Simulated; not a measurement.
# Spin waves in Cr₂CdSe₄

Cr₂CdSe₄ in the cubic space group Fd3̄m, a = 10.740 Å. Magnons computed with PBEsol with a Hubbard term (U − J = 3.5 eV on Cr, a chosen value on which the result depends), from exchange couplings between the atomic moments.

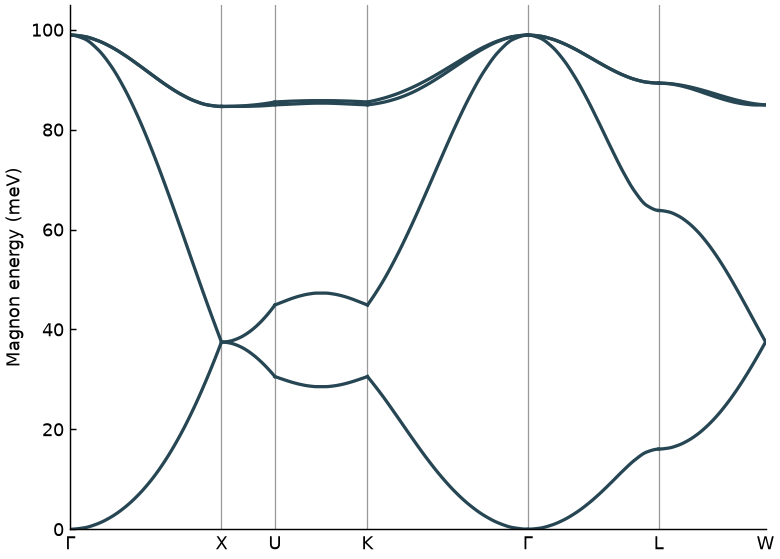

The order computed is ferromagnetic, with moments of 3.15 μB on Cr. It is the lowest of the few orders that were tried for this material, which needn't be the order found in nature. Four branches, one for each magnetic atom of the cell, reach up to 98.9 meV, at Γ. From Γ towards X the lowest branch starts as the square of the wavevector, as it should in a ferromagnet; the stiffness in that direction is about 98 meV Å². Spin–orbit coupling, which would open a small gap at Γ, is left out.

Measured cost: 42 min on 4 threads of Arm Neoverse V2, shared host (SCF, exchange couplings and bands, from a saved state, PBEsol+U, spin-polarised, Cr2CdSe4, 14 atoms, k-mesh 6×6×6, cutoff 420 eV). The earlier runs whose files it reads are not counted.
